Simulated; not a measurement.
## V_Sr in SrO (Fm-3m): charge-transition levels and formation energies

Aim: at which Fermi levels does V_Sr in SrO (Fm-3m) change its charge? The model is a cell of 64 host atoms with 1 Sr taken out.

Program: an electronic-structure code. Level of theory: place-levels on r2SCAN runs: charge-transition levels and formation energies with image-charge correction and potential alignment at the atomic sites; PAW set soft_1. Results are calculated unless marked as measured.

## 1. The structure

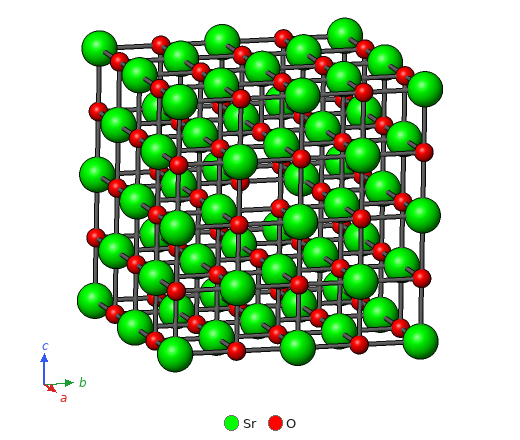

The cell as given, slightly off an axis (strontium green, oxygen red). Some periodic images of atoms are drawn too.

The cell holds 63 atoms: 31 Sr and 32 O. Cell: a = 10.321 Å, b = 10.321 Å, c = 10.321 Å, α = 90.0°, β = 90.0°, γ = 90.0°. It derives from SrO (space group Fm-3m). Nearest the centre at fractional (0.250, 0.500, 0.500): O16 at 2.58 Å, O30 at 2.58 Å, O31 at 2.58 Å, O23 at 2.58 Å, O28 at 2.58 Å, O60 at 2.58 Å, Sr10 at 3.65 Å, Sr4 at 3.65 Å.

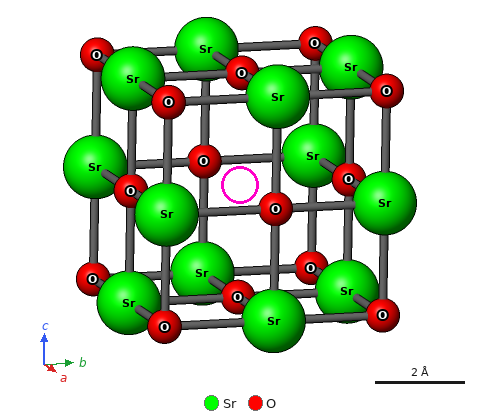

The atoms within 5 Å of the centre. A ring marks the centre wherever it is empty.

Structure file:

```xyz
63
Lattice="10.3205 0.0000 0.0000 0.0000 10.3205 0.0000 0.0000 0.0000 10.3205" Properties=species:S:1:pos:R:3 pbc="T T T"
Sr    0.0000    0.0000    2.5801
Sr    0.0000    2.5801    0.0000
Sr    2.5801    0.0000    0.0000
Sr    2.5801    2.5801    2.5801
O     0.0000    0.0000    0.0000
O     0.0000    2.5801    2.5801
O     2.5801    0.0000    2.5801
O     2.5801    2.5801    0.0000
Sr    0.0000    0.0000    7.7404
Sr    0.0000    2.5801    5.1603
Sr    2.5801    0.0000    5.1603
Sr    2.5801    2.5801    7.7404
O     0.0000    0.0000    5.1603
O     0.0000    2.5801    7.7404
O     2.5801    0.0000    7.7404
O     2.5801    2.5801    5.1603
Sr    0.0000    5.1603    2.5801
Sr    0.0000    7.7404    0.0000
Sr    2.5801    5.1603    0.0000
Sr    2.5801    7.7404    2.5801
O     0.0000    5.1603    0.0000
O     0.0000    7.7404    2.5801
O     2.5801    5.1603    2.5801
O     2.5801    7.7404    0.0000
Sr    0.0000    5.1603    7.7404
Sr    0.0000    7.7404    5.1603
Sr    2.5801    7.7404    7.7404
O     0.0000    5.1603    5.1603
O     0.0000    7.7404    7.7404
O     2.5801    5.1603    7.7404
O     2.5801    7.7404    5.1603
Sr    5.1603    0.0000    2.5801
Sr    5.1603    2.5801    0.0000
Sr    7.7404    0.0000    0.0000
Sr    7.7404    2.5801    2.5801
O     5.1603    0.0000    0.0000
O     5.1603    2.5801    2.5801
O     7.7404    0.0000    2.5801
O     7.7404    2.5801    0.0000
Sr    5.1603    0.0000    7.7404
Sr    5.1603    2.5801    5.1603
Sr    7.7404    0.0000    5.1603
Sr    7.7404    2.5801    7.7404
O     5.1603    0.0000    5.1603
O     5.1603    2.5801    7.7404
O     7.7404    0.0000    7.7404
O     7.7404    2.5801    5.1603
Sr    5.1603    5.1603    2.5801
Sr    5.1603    7.7404    0.0000
Sr    7.7404    5.1603    0.0000
Sr    7.7404    7.7404    2.5801
O     5.1603    5.1603    0.0000
O     5.1603    7.7404    2.5801
O     7.7404    5.1603    2.5801
O     7.7404    7.7404    0.0000
Sr    5.1603    5.1603    7.7404
Sr    5.1603    7.7404    5.1603
Sr    7.7404    5.1603    5.1603
Sr    7.7404    7.7404    7.7404
O     5.1603    5.1603    5.1603
O     5.1603    7.7404    7.7404
O     7.7404    5.1603    7.7404
O     7.7404    7.7404    5.1603
```

Screening for the image-charge correction: ε∞ = 3.86, ε0 = 21.43, computed on the host (DFPT, PBEsol, on the r2SCAN cell), and a cell off the functional's own equilibrium shifts the ionic part.

The cell's shortest repeat is 10.3 Å.

## 2. What was run first

Levels follow from differences of total energies between charge states, each relaxed by itself.

Random displacements of about 0.05 Å break the site symmetry at the start, so that the relaxation can reach a distorted minimum if there is one. Forces are taken at one point at (¼, ¼, ¼). The cell holds 2 electrons more than the neutral one, with a uniform background that keeps it neutral on the whole.

The sampling was tested on the host first: at the k-points planned (1x1x1 shifted 0.25 0.25 0.25) its energy lies 0.000 eV an atom from the dense-mesh value, under the bound of 0.02 eV set for this test; that bounds the host's error, not the defect's.

One of the inputs; charge, spin and start change from state to state.

qm2.relax/input.yaml

```yaml
crystal:
  lattice:
    - [5.16027195, 0.0, 0.0]
    - [0.0, 5.16027195, 0.0]
    - [0.0, 0.0, 5.16027195]
  atoms:
    - { symbol: Sr, position: [0.0, 0.0, 0.5] }
    - { symbol: Sr, position: [0.0, 0.5, 0.0] }
    - { symbol: Sr, position: [0.5, 0.0, 0.0] }
    - { symbol: Sr, position: [0.5, 0.5, 0.5] }
    - { symbol: O, position: [0.0, 0.0, 0.0] }
    - { symbol: O, position: [0.0, 0.5, 0.5] }
    - { symbol: O, position: [0.5, 0.0, 0.5] }
    - { symbol: O, position: [0.5, 0.5, 0.0] }
  supercell: [2, 2, 2]
  defects: [{ vacancy: 26 }]
total_charge: -2
basis:
  ecutwfc: 500
  xc_grid: 2
hamiltonian:
  xc: r2scan
  pseudopotentials: { kind: paw, paw: { folder: soft_1 } }
kpoints:
  mp_grid: { grid: [1, 1, 1], shift: [0.25, 0.25, 0.25] }
scf:
  occupations: { method: fixed }
  max_iter: 100
output:
  forces: true
  charged_corrections: { epsilon: 3.86, static_epsilon: 21.43 }
relax:
  f_tol: 0.02
  max_steps: 80
  random_displacement: { amplitude: 0.05, seed: 6026 }
checkpoint:
  write: "../qm2.relax.run"
  compress: false
  write_wavefunctions: true
  write_every: 100000
```

Launch:

```console
$ dft run input.yaml --threads 4 --pin off --max-ram 15073MiB --backend cpu --events-out ev --progress --plain --runs-dir out
```

Defect states can disperse in a cell of this size, so the energy is taken again at a 2×2×2 shifted mesh, on the relaxed structure.

The run of this state that the levels use, under r2SCAN:

qm2.point/input.yaml

```yaml
crystal:
  checkpoint: "../qm2.relax.run"
  host: checkpoint
total_charge: -2
basis:
  ecutwfc: 500
  xc_grid: 2
hamiltonian:
  xc: r2scan
  pseudopotentials: { kind: paw, paw: { folder: soft_1 } }
kpoints:
  mp_grid: { grid: [2, 2, 2], shift: [0.5, 0.5, 0.5] }
scf:
  occupations: { method: fermi_dirac, width: 0.01 }
  max_iter: 100
output:
  forces: true
  eigenvalues: true
  charged_corrections:
    epsilon: 3.86
    static_epsilon: 21.43
    defect_position: [0.25, 0.5, 0.5]
  eigenstates: { localisation: true }
  populations: true
checkpoint:
  read: "../qm2.relax.run"
  write: "../qm2.point.run"
  compress: false
  write_wavefunctions: false
  write_every: 100000
```

Relaxations under r2SCAN at one point at (¼, ¼, ¼); times on 4 threads of Arm Neoverse V2, shared host:

```
charge  moment (μB)  occupations    outcome  steps  largest displacement against the far atoms (Å)     time
    −2            0        fixed  converged      4                                            0.18  2.2 min
    −1            1        fixed  converged      7                                            0.19   11 min
     0            0        fixed  converged      5                                            0.20  5.9 min
    +1            1        fixed  converged      6                                            0.21   13 min
     0            2        fixed  converged      8                                            0.20  9.2 min
```

Single points under r2SCAN at a 2×2×2 shifted mesh; times on 4 threads of Arm Neoverse V2, shared host:

| charge | moment (μB) | occupations | outcome | time |
| --- | --- | --- | --- | --- |
| −2 | 0 | fermi-dirac | converged | 2.8 min |
| −1 | 1 | fermi-dirac | converged | 7.8 min |
| 0 | 0 | fermi-dirac | converged | 3.2 min |
| +1 | 1 | fermi-dirac | converged | 11 min |
| 0 | 2 | fermi-dirac | converged | 6.9 min |

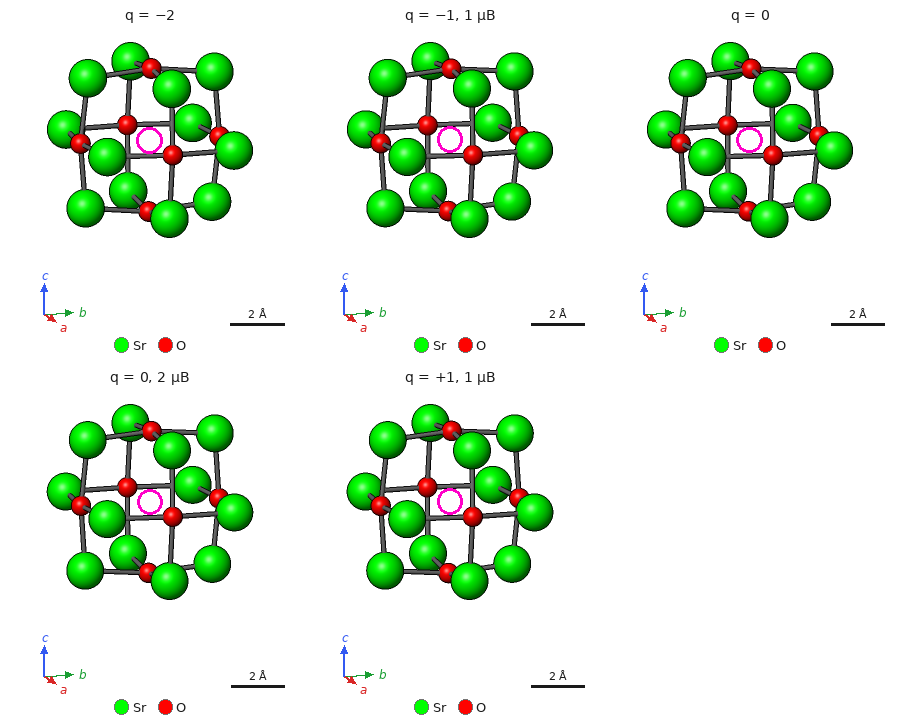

The structures near the centre after relaxation with r2SCAN, by charge. A ring marks the centre wherever it is empty.

Distances (Å) from the ideal centre to the nearest atoms after relaxation with r2SCAN:

```
charge  moment (μB)      1.      2.      3.      4.      5.      6.
    −2            0  O 2.76  O 2.76  O 2.76  O 2.76  O 2.76  O 2.77
    −1            1  O 2.77  O 2.77  O 2.77  O 2.77  O 2.77  O 2.77
     0            0  O 2.77  O 2.77  O 2.77  O 2.78  O 2.78  O 2.78
     0            2  O 2.78  O 2.78  O 2.78  O 2.78  O 2.78  O 2.79
    +1            1  O 2.78  O 2.79  O 2.79  O 2.79  O 2.79  O 2.79
```

## 3. place-levels, r2SCAN

A charged cell interacts with its images and the background, and its potential has another zero than the host's. place-levels removes the first by a point-charge model, screened by the static dielectric constant since the ions have relaxed around the charge, and the second by comparing potentials at atoms far from the defect.

The host is a run of the defect-free crystal in the same cutoffs, grids and k-points, so that basis and sampling errors cancel in part in the differences. The host is run in a cell of 8 atoms on a matching mesh. Its band edges are searched through the zone by a band path, so the gap is smaller than, or equal to, that on the mesh. Chemical potentials are energies per atom of Sr (fcc), run with the same functional and cutoff.

levels.point.yaml

```yaml
host:
  run: host.point.run
states: [qm2.point.run, qm1_M1.point.run, q0.point.run, qp1_M1.point.run, q0_M2.point.run]
geometry_from:
  qm2.point.run: qm2.relax.run
  qm1_M1.point.run: qm1_M1.relax.run
  q0.point.run: q0.relax.run
  qp1_M1.point.run: qp1_M1.relax.run
  q0_M2.point.run: q0_M2.relax.run
chemical_potentials:
  Sr:
    energy: -3555.131429
    dataset: "<sha256 of the dataset>"
epsilon: 3.86
static_epsilon: 21.43
vertical:
  - { from: qm2.point.run, to: qm2.point_neutral.run }
  - { from: qm1_M1.point.run, to: qm1_M1.point_neutral.run }
  - { from: qp1_M1.point.run, to: qp1_M1.point_neutral.run }
```

Launch:

```console
$ dft place-levels levels.point.yaml -- --threads 4 --pin off --max-ram 15073MiB
```

Numbers of over 12 decimals in the logs are rounded to 6 here.

Output:

```text
[... repeated set-up lines and file paths are left out, and long positions are rounded to six places ...]
(+1/0) 0.000 eV above the valence edge (-0.222 eV without the band-filling correction), 3.799 eV under the conduction edge
(0/-1) 0.227 eV above the valence edge, 3.573 eV under the conduction edge
(-1/-2) 0.528 eV above the valence edge, 3.272 eV under the conduction edge
formation energy of charge +1: +8.151 eV with the Fermi level at the valence edge
formation energy of charge 0: +8.151 eV with the Fermi level at the valence edge
formation energy of charge -1: +8.378 eV with the Fermi level at the valence edge
formation energy of charge -2: +8.906 eV with the Fermi level at the valence edge
vertical -2 to 0: no energy, since no alignment is typed
  the change from vertical[0].from (qm2.point.run) to vertical[0].to (qm2.point_neutral.run): by its potential at epsilon 3.86 it stands at 0.250 0.501 0.501, with an rms radius of about 4.7 Å (2.7 2.7 2.7 Å across the planes of the cell's vectors); [...]
vertical -1 to 0: no energy, since no alignment is typed
  the change from vertical[1].from (qm1_M1.point.run) to vertical[1].to (qm1_M1.point_neutral.run): by its spins about the atoms it stands at 0.250 0.500 0.500, with an rms radius of about 3.1 Å (1.8 1.8 1.8 Å across the planes of the cell's vectors); [...]
vertical +1 to 0: no energy, since no alignment is typed
  the change from vertical[2].from (qp1_M1.point.run) to vertical[2].to (qp1_M1.point_neutral.run): by its potential at epsilon 3.86 it stands at 0.249 0.500 0.499, with an rms radius of about 5.5 Å (3.1 3.1 3.2 Å across the planes of the cell's vectors); [...]
  edges by r2scan, gap 3.799 eV; the host is sampled to repeats of 29.19 Å
  the defect's cells are sampled to repeats of 29.19 Å, like sampling
  charge +1: -128510.3278 eV with its correction of -0.299 eV, at epsilon 21.43, aligned at sites: -0.3917 eV, mean over 37 atomic sites at or beyond 5.16 Å from the defect at [0.2500, 0.5000, 0.5000], with +0.000000 for the charge's moments and without [...]
  states[3] (qp1_M1.point.run): levels filled in part (TS 0.015 eV): its energy is of no whole electron's
  charge 0: +0.000 eV for its dipole among its images, +0.000 omitted
  charge -1: -128495.2921 eV with its correction of +0.399 eV, at epsilon 21.43, aligned at sites: -0.3065 eV, mean over 37 atomic sites at or beyond 5.16 Å from the defect at [0.2500, 0.5000, 0.5000], with +0.000000 for the charge's moments and without [...]
  states[1] (qm1_M1.point.run): levels filled in part (TS 0.014 eV): its energy is of no whole electron's
  charge -2: -128487.2490 eV with its correction of +1.000 eV, at epsilon 21.43, aligned at sites: -0.3155 eV, mean over 37 atomic sites at or beyond 5.16 Å from the defect at [0.2500, 0.5000, 0.5000], with +0.000000 for the charge's moments and without [...]
  charge 0: states[2] (q0.point.run) stands 0.424 eV higher, with a moment of 0.00 μB against 2.00
  states[2] (q0.point.run): levels filled in part (TS 0.029 eV): its energy is of no whole electron's
  of states[3] (qp1_M1.point.run): it parts from the run at its places by a charge that spreads by about 3.2 Å along one vector (1.8 Å or more is wide), by its potential at epsilon 3.86, taken for that of held ions (one typed too small widens it), where the [...]
  of states[4] (q0_M2.point.run): stability_check_not_made
  of states[1] (qm1_M1.point.run): it parts from the run at its places by a charge that spreads by about 1.8 Å along one vector (1.8 Å or more is wide), by the spins about the atoms, where the cell does not tell a trapped carrier from a band state. [...]
  of states[0] (qm2.point.run): it parts from the run at its places by a charge that spreads by about 2.7 Å along one vector (1.8 Å or more is wide), by its potential at epsilon 3.86, taken for that of held ions (one typed too small widens it), where the cell [...]
  of vertical[0].from (qm2.point.run): it parts from the run at its places by a charge that spreads by about 2.7 Å along one vector (1.8 Å or more is wide), by its potential at epsilon 3.86, taken for that of held ions (one typed too small widens it), where [...]
  vertical[0].to (qm2.point_neutral.run): levels filled in part (TS 0.031 eV): its energy is of no whole electron's
  vertical[1].from (qm1_M1.point.run): levels filled in part (TS 0.014 eV): its energy is of no whole electron's
  of vertical[1].from (qm1_M1.point.run): stability_check_not_made; [...]
  vertical[1].to (qm1_M1.point_neutral.run): levels filled in part (TS 0.030 eV): its energy is of no whole electron's
  vertical[2].from (qp1_M1.point.run): levels filled in part (TS 0.015 eV): its energy is of no whole electron's
  of vertical[2].from (qp1_M1.point.run): its moments are held at its close (magnetization.spin_locking), by a field of 0.024 eV a Bohr magneton, and its energy and levels are of the state that this holds: a run that lets them go can end lower; [...]
  vertical[2].to (qp1_M1.point_neutral.run): levels filled in part (TS 0.029 eV): its energy is of no whole electron's
```

Run time: 0.5 s. Hardware: 4 threads of Arm Neoverse V2, shared host.

(Continued in part 2 of 2.)

[Logs are printed without paths, hosts, clocks, repeated set-up lines and the standing remarks that a program may print on its own settings, such as how far it seeks lower states.]

[Hosts, paths, dates, database ids (printed as entryN), source tags and the programs' standing remarks are cut or masked in the printed files.]

[Where a table of states has a column of steps, it counts the stored structures, which are thinned; the runs took as many ionic steps or more.]

[A defect's name tells the site on which it was built; relaxed atoms can leave that site.]

[For some hosts the program warned that the k-mesh of the response run may be too coarse for force constants and the static dielectric constant; such warnings are not shown here.]
